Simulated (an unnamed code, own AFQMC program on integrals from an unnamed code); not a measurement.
# CuN (singlet): quantum Monte Carlo beside coupled cluster, def2-TZVP

Aim: compute CuN (singlet) with auxiliary-field quantum Monte Carlo on the same integrals as coupled cluster, and set the energies side by side.

Method: def2-TZVP, frozen cores; program: unnamed code, Gaussian basis, and an in-house AFQMC program on its integrals; all values are calculated.

The runs, in order: CCSD(T) on RHF; PBE (unrestricted); CCSDT(Q) on RHF; r2SCAN (unrestricted); PBE0 (unrestricted); B3LYP (unrestricted); wB97M-V (unrestricted); B2PLYP (unrestricted); Phaseless AFQMC, CISD trial on RHF; Phaseless AFQMC, single-determinant trial on RHF; UHF; CCSD(T) on UHF; CCSDT(Q) on UHF; Phaseless AFQMC, CISD trial on UHF; Phaseless AFQMC, single-determinant trial on UHF.

2 further runs of the same task are left out: 2 that didn't finish.

## (1) The system

The geometry is a PBE0/def2-TZVP stationary point (not a proven minimum).

2 atoms, charge 0, spin multiplicity 1.

Atoms are counted from 1 here; the program's logs count them from 0.

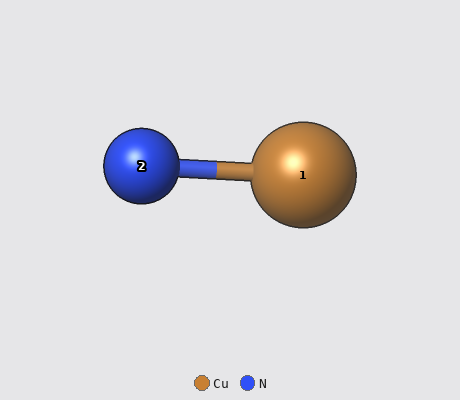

The geometry (copper orange, nitrogen blue); atoms are numbered from 1 in the order of the file.

## (2) CCSD(T) on RHF

in.yaml reads:

```yaml
crystal:
  periodic: [false, false, false]
  atoms:
    - {symbol: Cu, position_ang: [0.000000, 0.000000, 0.000000]}
    - {symbol: N, position_ang: [0.000000, 0.000000, 1.738600]}
basis:
  gaussian: {orbitals: def2-TZVP}
magnetization: {spin_polarized: false}
correlation: {method: ccsd_t, electrons: outside_noble_gas, hamiltonian_folder: ham}
```

Command:

```console
$ dft run in.yaml --threads 1 --pin off --events-out ev --progress --plain --max-ram 24576MiB --backend cuda --devices 0, --max-vram 18GiB
```

Output, cut to the lines that bear on the results:

```text
Functional definition: HF
  name "HF"
  cite "Fock, Z. Phys. 61, 126 (1930) doi:10.1007/BF01340294"
  parent pbe
[...]
664 factors; integrals over basis functions are off by at most 1.3e-3 eV
[...]
mean field -46074.34621542 eV, -1693.2009931032 hartree, gradient 2.1e-6 eV, S^2 0.000000; 4 other end points of the search recorded, 0 dependent functions left out; unrestricted orbitals would lower it
[...]
determinant -46074.34621542 eV, -1693.2009931032 hartree, with singles and doubles -46089.54632192 eV, -1693.7595867141 hartree
determinant -46072.59004410 eV, -1693.1364549977 hartree, with singles and doubles -46087.49732758 eV, -1693.6842875608 hartree
unrestricted determinant -46076.18502984 eV, -1693.2685682868 hartree, S^2 1.0127
10 core orbitals not correlated: weight in the atoms' cores, before any rotation towards them, 1.000 or more for the frozen orbitals, at most 0.000 for the correlated occupied ones
reference -46074.34621542 eV, -1693.2009931032 hartree; 8, 8 occupied and 58, 58 virtual orbitals, 664 factors
second order -16.27808668 eV of doubles, -0.00000000 eV of singles
cycle   1  -15.14686901 eV  change   -4.3e-1 eV  update   5.2e-2
[...]
cycle  19  -15.26181962 eV  change   -9.3e-6 eV  update   3.4e-6
perturbative correction -0.81761107 eV, -0.0300466528 hartree
Total energy: -46090.42564611 eV, -1693.7919012820 hartree
```

Run time: 9.5 s. Hardware: 1 × NVIDIA H100 80GB HBM3 with 1 thread of AMD EPYC 7R13 (Zen 3), shared host; peak host memory 0.77 GiB.

From the report: correlation -16.0794 eV; T1 0.059; largest double amplitude 0.13.

This run also writes the integrals to the folder ham.

## (3) PBE (unrestricted)

in.yaml reads:

```yaml
crystal:
  periodic: [false, false, false]
  atoms:
    - {symbol: Cu, position_ang: [0.000000, 0.000000, 0.000000]}
    - {symbol: N, position_ang: [0.000000, 0.000000, 1.738600]}
basis:
  gaussian: {orbitals: def2-TZVP}
magnetization: {spin_polarized: true, initial_magnetization: 0}
hamiltonian: {xc: {name: PBE}}
output: {orbitals: {seedname: orbitals}}
```

Command:

```console
$ dft run in.yaml --threads 1 --pin off --events-out ev --progress --plain --max-ram 8192MiB --backend cpu
```

Output, cut to the lines that bear on the results:

```text
Functional definition: PBE
  name "PBE"
  cite "Perdew, Burke & Ernzerhof, Phys. Rev. Lett. 77, 3865 (1996) doi:10.1103/PhysRevLett.77.3865"
  parent pbe
[...]
608 factors; their error is unknown
[...]
mean field -46119.15004502 eV, -1694.8475034720 hartree, gradient 1.1e-5 eV, S^2 1.003800; 20 other end points of the search recorded, 0 dependent functions left out
reference -46119.15008178 eV, -1694.8475048227 hartree; 18, 18 occupied and 58, 58 virtual orbitals, 608 factors
Total energy: -46119.15008178 eV, -1694.8475048227 hartree
```

It took 21 s on 1 thread of AMD EPYC 7R13 (Zen 3), shared host; peak memory 0.73 GiB.

From the report: ⟨S²⟩ of the determinant 1.004 (pure singlet: 0.00). The determinant is far from a pure spin state, so its energy mixes those of several spin states (harmless only where they are near-degenerate, as at dissociation).

## (4) CCSDT(Q) on RHF

in.yaml reads:

```yaml
crystal:
  periodic: [false, false, false]
  atoms:
    - {symbol: Cu, position_ang: [0.000000, 0.000000, 0.000000]}
    - {symbol: N, position_ang: [0.000000, 0.000000, 1.738600]}
basis:
  gaussian: {orbitals: def2-TZVP}
magnetization: {spin_polarized: false}
correlation: {method: ccsdt_q, electrons: outside_noble_gas}
```

Command:

```console
$ dft run in.yaml --threads 1 --pin off --events-out ev --progress --plain --max-ram 24576MiB --backend cuda --devices 0, --max-vram 18GiB
```

Output, cut to the lines that bear on the results:

```text
Functional definition: HF
  name "HF"
  cite "Fock, Z. Phys. 61, 126 (1930) doi:10.1007/BF01340294"
  parent pbe
[...]
1115 factors; integrals over basis functions are off by at most 2.0e-7 eV
[...]
mean field -46074.34627316 eV, -1693.2009952249 hartree, gradient 3.9e-6 eV, S^2 0.000000; 4 other end points of the search recorded, 0 dependent functions left out; unrestricted orbitals would lower it
[...]
determinant -46074.34627316 eV, -1693.2009952249 hartree, with singles and doubles -46089.54638839 eV, -1693.7595891568 hartree
determinant -46072.59012565 eV, -1693.1364579942 hartree, with singles and doubles -46087.49742182 eV, -1693.6842910243 hartree
unrestricted determinant -46076.18509085 eV, -1693.2685705287 hartree, S^2 1.0127
10 core orbitals not correlated: weight in the atoms' cores, before any rotation towards them, 1.000 or more for the frozen orbitals, at most 0.000 for the correlated occupied ones
reference -46074.34627316 eV, -1693.2009952249 hartree; 8, 8 occupied and 58, 58 virtual orbitals, 1115 factors
second order -16.27810465 eV of doubles, -0.00000000 eV of singles
cycle   1  -13.81890358 eV  change     2.5e0 eV  update   2.4e-1
[...]
cycle  55  -16.26106848 eV  change   -5.9e-7 eV  update   2.4e-7
perturbative correction -0.23224634 eV, -0.0085348954 hartree
Total energy: -46090.83958797 eV, -1693.8071133648 hartree
```

Run time: 18 s. Hardware: 1 × NVIDIA H100 80GB HBM3 with 1 thread of AMD EPYC 7R13 (Zen 3), shared host; peak host memory 0.79 GiB.

From the report: correlation -16.4933 eV; T1 0.072; largest double amplitude 0.50.

## (5) r2SCAN (unrestricted)

in.yaml: that of step 4 with these lines changed.

```diff
@@ -7,3 +7,3 @@
   gaussian: {orbitals: def2-TZVP}
-magnetization: {spin_polarized: false}
-correlation: {method: ccsdt_q, electrons: outside_noble_gas}
+magnetization: {spin_polarized: true, initial_magnetization: 0}
+hamiltonian: {xc: {name: r2SCAN}}
```

Command:

```console
$ dft run in.yaml --threads 1 --pin off --events-out ev --progress --plain --max-ram 8192MiB --backend cpu
```

Output, cut to the lines that bear on the results:

```text
Functional definition: r2SCAN
  name "r2SCAN"
  cite "Furness, Kaplan, Ning, Perdew & Sun, J. Phys. Chem. Lett. 11, 8208 (2020) doi:10.1021/acs.jpclett.0c02405"
  cite "Furness, Kaplan, Ning, Perdew & Sun, J. Phys. Chem. Lett. 11, 9248 (2020) doi:10.1021/acs.jpclett.0c03077"
  parent r2scan
[...]
608 factors; their error is unknown
[...]
mean field -46126.21812995 eV, -1695.1072508020 hartree, gradient 1.9e-5 eV, S^2 1.008469; 7 other end points of the search recorded, 0 dependent functions left out
reference -46126.21814467 eV, -1695.1072513431 hartree; 18, 18 occupied and 58, 58 virtual orbitals, 608 factors
Total energy: -46126.21814467 eV, -1695.1072513431 hartree
```

It took 27 s on 1 thread of AMD EPYC 7R13 (Zen 3), shared host; peak memory 0.73 GiB.

From the report: ⟨S²⟩ of the determinant 1.008 (pure singlet: 0.00). The determinant is far from a pure spin state, so its energy mixes those of several spin states (harmless only where they are near-degenerate, as at dissociation).

## (6) PBE0 (unrestricted)

in.yaml: that of step 5 with these lines changed.

```diff
@@ -8,2 +8,3 @@
 magnetization: {spin_polarized: true, initial_magnetization: 0}
-hamiltonian: {xc: {name: r2SCAN}}
+hamiltonian: {xc: {name: PBE0}}
+output: {orbitals: {seedname: orbitals}}
```

The command is unchanged.

Output:

```text
Functional definition: PBE0
  name "PBE0"
  cite "Adamo & Barone, J. Chem. Phys. 110, 6158 (1999) doi:10.1063/1.478522"
  cite "Perdew, Burke & Ernzerhof, Phys. Rev. Lett. 77, 3865 (1996) doi:10.1103/PhysRevLett.77.3865"
  parent pbe
  parameter a = 0.25
  parameter kappa = 0.804
  parameter beta = 0.06672455060314922
  exchange = (1 - a)*pbe_x(kappa = kappa, mu = beta*pi^2/3) + a*exact_x
  correlation = pbe_c(beta = beta)
697 factors; their error is unknown
mean field evaluation 1: about -46113.4038 eV, gradient 3.3e1 eV
mean field evaluation 2: about -46088.4473 eV, gradient 8.3e1 eV
mean field evaluation 4: about -46116.9632 eV, gradient 1.0e1 eV
mean field evaluation 8: about -46117.2225 eV, gradient 1.1e-1 eV
mean field evaluation 16: about -46117.2226 eV, gradient 1.1e-5 eV
mean field evaluation 32: about -46113.4038 eV, gradient 3.3e1 eV
mean field -46118.66733497 eV, -1694.8297642048 hartree, gradient 1.8e-5 eV, S^2 1.006440; 6 other end points of the search recorded, 0 dependent functions left out
reference -46118.66736231 eV, -1694.8297652096 hartree; 18, 18 occupied and 58, 58 virtual orbitals, 697 factors
Total energy: -46118.66736231 eV, -1694.8297652096 hartree
```

Run time: 7 s. Hardware: 1 thread of AMD EPYC 7R13 (Zen 3), shared host; peak memory 1.6 GiB.

From the report: ⟨S²⟩ of the determinant 1.006 (pure singlet: 0.00). The determinant is far from a pure spin state, so its energy mixes those of several spin states (harmless only where they are near-degenerate, as at dissociation).

## (7) B3LYP (unrestricted)

in.yaml: that of step 6 with these lines changed.

```diff
@@ -8,3 +8,2 @@
 magnetization: {spin_polarized: true, initial_magnetization: 0}
-hamiltonian: {xc: {name: PBE0}}
-output: {orbitals: {seedname: orbitals}}
+hamiltonian: {xc: {name: B3LYP}}
```

Same command.

Output, cut to the lines that bear on the results:

```text
Functional definition: B3LYP
  name "B3LYP"
  cite "Stephens, Devlin, Chabalowski & Frisch, J. Phys. Chem. 98, 11623 (1994) doi:10.1021/j100096a001"
  cite "Becke, Phys. Rev. A 38, 3098 (1988) doi:10.1103/PhysRevA.38.3098"
  cite "Lee, Yang & Parr, Phys. Rev. B 37, 785 (1988) doi:10.1103/PhysRevB.37.785"
  cite "Vosko, Wilk & Nusair, Can. J. Phys. 58, 1200 (1980) doi:10.1139/p80-159"
[...]
697 factors; their error is unknown
[...]
mean field -46128.55820940 eV, -1695.1932471357 hartree, gradient 1.2e-5 eV, S^2 1.005229; 7 other end points of the search recorded, 0 dependent functions left out
reference -46128.55839806 eV, -1695.1932540686 hartree; 18, 18 occupied and 58, 58 virtual orbitals, 697 factors
Total energy: -46128.55839806 eV, -1695.1932540686 hartree
```

Wall time 12 s (1 thread of AMD EPYC 7R13 (Zen 3), shared host); peak memory 1.6 GiB.

From the report: ⟨S²⟩ of the determinant 1.005 (pure singlet: 0.00). The determinant is far from a pure spin state, so its energy mixes those of several spin states (harmless only where they are near-degenerate, as at dissociation).

## (8) wB97M-V (unrestricted)

in.yaml: that of step 7 with these lines changed.

```diff
@@ -8,2 +8,3 @@
 magnetization: {spin_polarized: true, initial_magnetization: 0}
-hamiltonian: {xc: {name: B3LYP}}
+hamiltonian: {xc: {name: wB97M-V}}
+output: {orbitals: {seedname: orbitals}}
```

Same command.

Output, cut to the lines that bear on the results:

```text
Functional definition: wB97M-V
  name "wB97M-V"
  cite "Mardirossian & Head-Gordon, J. Chem. Phys. 144, 214110 (2016) doi:10.1063/1.4952647"
  cite "Becke, J. Chem. Phys. 107, 8554 (1997) doi:10.1063/1.475007"
  cite "Vydrov & Van Voorhis, J. Chem. Phys. 133, 244103 (2010) doi:10.1063/1.3521275"
  # Of w^i u^j: cxij and so on, Table III.
[...]
  gx(w, u) = 1 - cx + cx01*u + cx10*w
  gss(w, u) = css00 + css04*u^4 + css10*w + css20*w^2 + css43*w^4*u^3
  gos(w, u) = cos00 + cos10*w + (cos20 + cos21*u)*w^2 + (cos60 + cos61*u)*w^6
[...]
      + integral(e_c_pw_mod_opposite_spin*gos(b97_w_opposite, b97_u_opposite)) + vv10(b, c)
686 factors; their error is unknown
109 factors; integrals over basis functions are off by at most 7.6e-5 eV
[...]
mean field -46123.91661866 eV, -1695.0226718222 hartree, gradient 1.9e-5 eV, S^2 1.004341; 5 other end points of the search recorded, 0 dependent functions left out
reference -46123.91666128 eV, -1695.0226733886 hartree; 18, 18 occupied and 58, 58 virtual orbitals, 686 factors
Total energy: -46123.91666128 eV, -1695.0226733886 hartree
```

Run time: 32 s. Hardware: 1 thread of AMD EPYC 7R13 (Zen 3), shared host; peak memory 1.6 GiB.

From the report: ⟨S²⟩ of the determinant 1.004 (pure singlet: 0.00). The determinant is far from a pure spin state, so its energy mixes those of several spin states (harmless only where they are near-degenerate, as at dissociation).

## (9) B2PLYP (unrestricted)

in.yaml: that of step 8 with these lines changed.

```diff
@@ -8,3 +8,3 @@
 magnetization: {spin_polarized: true, initial_magnetization: 0}
-hamiltonian: {xc: {name: wB97M-V}}
-output: {orbitals: {seedname: orbitals}}
+hamiltonian: {xc: {name: B2PLYP}}
+correlation: {electrons: outside_noble_gas}
```

Same command.

Output, cut to the lines that bear on the results:

```text
Functional definition: B2PLYP
  name "B2PLYP"
  cite "Grimme, J. Chem. Phys. 124, 034108 (2006) doi:10.1063/1.2148954"
  cite "Becke, Phys. Rev. A 38, 3098 (1988) doi:10.1103/PhysRevA.38.3098"
  cite "Lee, Yang & Parr, Phys. Rev. B 37, 785 (1988) doi:10.1103/PhysRevB.37.785"
[...]
664 factors; integrals over basis functions are off by at most 1.3e-3 eV
[...]
mean field -46112.37517557 eV, -1694.5985316116 hartree, gradient 1.8e-6 eV, S^2 1.008215; 8 other end points of the search recorded, 0 dependent functions left out
10 core orbitals not correlated: weight in the atoms' cores, before any rotation towards them, 1.000 or more for the frozen orbitals, at most 0.000 for the correlated occupied ones
reference -46112.37529323 eV, -1694.5985359358 hartree; 8, 8 occupied and 58, 58 virtual orbitals, 664 factors
second order -20.01356080 eV of doubles, -0.00000000 eV of singles
Total energy: -46117.77895465 eV, -1694.7971168301 hartree
```

It took 13 s on 1 thread of AMD EPYC 7R13 (Zen 3), shared host; peak memory 1.6 GiB.

From the report: ⟨S²⟩ of the determinant 1.008 (pure singlet: 0.00). The determinant is far from a pure spin state, so its energy mixes those of several spin states (harmless only where they are near-degenerate, as at dissociation).

## (10) Phaseless AFQMC, CISD trial on RHF

It reads the integrals that the CCSD(T) run on this determinant wrote.

Command:

```console
$ afqmc ham --method phaseless --trial cisd --walkers 4000 --populations 20 --least-time 60 --time-step 0.005 --steps-per-block 50 --equilibration-blocks 40 --max-blocks 4000 --target-error 0.00024 --factor-cut 1e-05 --seed 4209 --release-times 0.24,0.5,1 --release-step 0.02 --release-every 4 --taylor-order 6
```

Output:

```text
orbitals 66  electrons 8 8  factors 524 of 664
reference energy -1693.20099310 Eh
CCSD correlation -0.56086156 Eh in 23 cycles, weight of the determinant in the CISD state 0.7612
energy of the start -1693.761845 Eh
 block  time / (1/Eh)  mean weight  energy / Eh
     1     0.250  1.0003  -1693.760361
     2     0.500  0.9998  -1693.770560
     3     0.750  0.9999  -1693.776654
     4     1.000  0.9996  -1693.780046
     5     1.250  0.9999  -1693.781328
     6     1.500  0.9993  -1693.786055
     7     1.750  1.0001  -1693.785999
     8     2.000  1.0001  -1693.783065
     9     2.250  1.0002  -1693.785476
    10     2.500  0.9999  -1693.784081
    11     2.750  0.9998  -1693.789965
    16     4.000  0.9993  -1693.790458
    21     5.250  0.9994  -1693.787365
    26     6.500  0.9990  -1693.792963
    31     7.750  1.0000  -1693.795464
    36     9.000  0.9997  -1693.793376
    41    10.250  0.9993  -1693.797152
    46    11.500  1.0000  -1693.796710
    51    12.750  0.9994  -1693.796562
    56    14.000  1.0002  -1693.799004
    61    15.250  1.0005  -1693.798574
    66    16.500  0.9998  -1693.799688
    71    17.750  1.0003  -1693.799661
    76    19.000  1.0003  -1693.795177
    81    20.250  0.9999  -1693.800338
    86    21.500  1.0001  -1693.800295
    91    22.750  0.9996  -1693.792478
    96    24.000  1.0004  -1693.798973
   101    25.250  0.9999  -1693.798437
   106    26.500  1.0004  -1693.796736
   111    27.750  0.9990  -1693.797866
   116    29.000  1.0009  -1693.804110
   121    30.250  0.9996  -1693.799442
   126    31.500  1.0000  -1693.803991
   131    32.750  1.0000  -1693.799370
   136    34.000  1.0001  -1693.795658
   141    35.250  1.0005  -1693.791537
   146    36.500  0.9997  -1693.803012
   151    37.750  1.0006  -1693.804923
   156    39.000  0.9998  -1693.799874
   161    40.250  1.0001  -1693.798657
   166    41.500  1.0005  -1693.808035
   171    42.750  1.0001  -1693.795566
   176    44.000  1.0005  -1693.792152
   181    45.250  0.9999  -1693.802710
   186    46.500  1.0002  -1693.803191
   191    47.750  1.0001  -1693.800448
   196    49.000  1.0009  -1693.805635
   201    50.250  0.9994  -1693.802479
   206    51.500  1.0002  -1693.799678
   211    52.750  1.0002  -1693.801854
error from the spread of 20 populations
released: time / (1/Eh)  energy / Eh  error  mean overlap
  0.24  -1693.800454  0.000711  0.9979
  0.50  -1693.801259  0.000863  0.9967
  1.00  -1693.801563  0.001292  0.9937
energy -1693.799368 +/- 0.000436 Eh
```

Energy -46090.6288 ± 0.0119 eV. Caveats: constraint bias not in the error; error above the target.

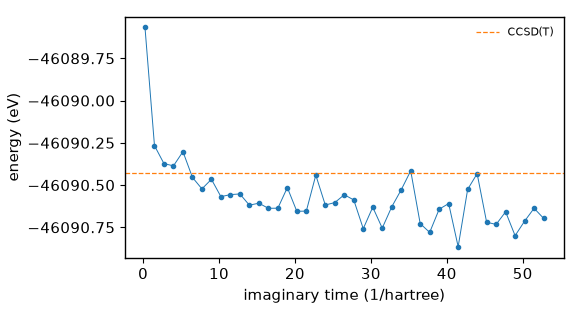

Block energies along the walk.

## (11) Phaseless AFQMC, single-determinant trial on RHF

It reads the integrals that the CCSD(T) run on this determinant wrote.

Command:

```console
$ afqmc ham --method phaseless --trial hf --walkers 4000 --populations 20 --least-time 40 --time-step 0.005 --steps-per-block 20 --equilibration-blocks 160 --max-blocks 4000 --target-error 0.0012000000000000001 --factor-cut 1e-05 --seed 3712 --taylor-order 6
```

Output:

```text
orbitals 66  electrons 8 8  factors 524 of 664
reference energy -1693.20099310 Eh
CCSD correlation -0.56086156 Eh in 23 cycles, weight of the determinant in the CISD state 0.7612
energy of the start -1693.200993 Eh
 block  time / (1/Eh)  mean weight  energy / Eh
     1     0.100  1.0050  -1693.453817
     2     0.200  1.0050  -1693.564660
     3     0.300  1.0050  -1693.629044
     4     0.400  1.0046  -1693.671363
     5     0.500  1.0035  -1693.682627
     6     0.600  1.0018  -1693.702483
     7     0.700  1.0016  -1693.712684
     8     0.800  1.0014  -1693.730624
     9     0.900  1.0009  -1693.739616
    10     1.000  1.0018  -1693.746706
    11     1.100  1.0009  -1693.754760
    21     2.100  1.0002  -1693.764644
    31     3.100  0.9999  -1693.773077
    41     4.100  1.0000  -1693.794621
    51     5.100  1.0003  -1693.797231
    61     6.100  1.0006  -1693.807334
    71     7.100  0.9994  -1693.807820
    81     8.100  0.9998  -1693.809312
    91     9.100  0.9997  -1693.808465
   101    10.100  0.9996  -1693.801504
   111    11.100  1.0000  -1693.813435
   121    12.100  1.0001  -1693.816355
   131    13.100  1.0001  -1693.825864
   141    14.100  0.9998  -1693.808667
   151    15.100  1.0003  -1693.816205
   161    16.100  1.0008  -1693.822348
   171    17.100  1.0004  -1693.823700
   181    18.100  0.9998  -1693.816977
   191    19.100  1.0002  -1693.819847
   201    20.100  1.0008  -1693.802777
   211    21.100  0.9990  -1693.799229
   221    22.100  1.0001  -1693.816801
   231    23.100  0.9997  -1693.823520
   241    24.100  1.0003  -1693.817812
   251    25.100  1.0000  -1693.820661
   261    26.100  0.9995  -1693.829721
   271    27.100  0.9992  -1693.815992
   281    28.100  1.0000  -1693.825805
   291    29.100  0.9992  -1693.807923
   301    30.100  0.9994  -1693.796268
   311    31.100  1.0002  -1693.816179
   321    32.100  1.0005  -1693.819379
   331    33.100  1.0001  -1693.828649
   341    34.100  0.9988  -1693.813122
   351    35.100  0.9999  -1693.831993
   361    36.100  1.0001  -1693.824551
   371    37.100  1.0002  -1693.819503
   381    38.100  0.9994  -1693.822135
   391    39.100  1.0005  -1693.826239
   401    40.100  1.0005  -1693.817758
   411    41.100  1.0001  -1693.799763
error from the spread of 20 populations
energy -1693.817367 +/- 0.001339 Eh
```

Energy -46091.1186 ± 0.0364 eV. Caveats: constraint bias not in the error.

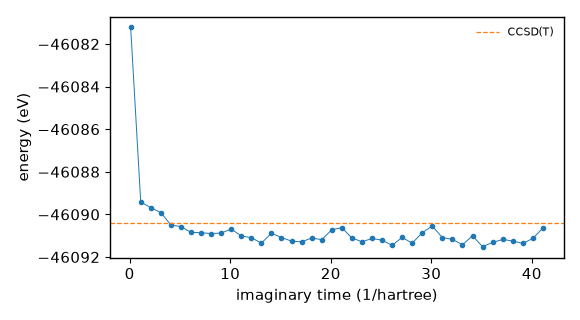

Block energies along the walk.

## (12) UHF

in.yaml: that of step 9 with these lines changed.

```diff
@@ -8,3 +8,3 @@
 magnetization: {spin_polarized: true, initial_magnetization: 0}
-hamiltonian: {xc: {name: B2PLYP}}
-correlation: {electrons: outside_noble_gas}
+hamiltonian: {xc: hf}
+output: {orbitals: {seedname: orbitals}}
```

Command:

```console
$ dft run in.yaml --threads 1 --pin off --events-out ev --progress --plain --max-ram 24576MiB --backend cuda --devices 0, --max-vram 18GiB
```

Output, cut to the lines that bear on the results:

```text
Functional definition: HF
  name "HF"
  cite "Fock, Z. Phys. 61, 126 (1930) doi:10.1007/BF01340294"
  parent pbe
[...]
664 factors; integrals over basis functions are off by at most 1.3e-3 eV
[...]
mean field -46076.45969500 eV, -1693.2786620452 hartree, gradient 8.3e-6 eV, S^2 2.013410; 12 other end points of the search recorded, 0 dependent functions left out
reference -46076.45969500 eV, -1693.2786620452 hartree; 18, 18 occupied and 58, 58 virtual orbitals, 664 factors
Total energy: -46076.45969500 eV, -1693.2786620452 hartree
```

It took 22 s on 1 × NVIDIA H100 80GB HBM3 with 1 thread of AMD EPYC 7R13 (Zen 3), shared host; peak host memory 1.6 GiB.

From the report: ⟨S²⟩ of the determinant 2.013 (pure singlet: 0.00). The determinant is far from a pure spin state, so its energy mixes those of several spin states (harmless only where they are near-degenerate, as at dissociation).

(Part 1 of 2 ends here.)
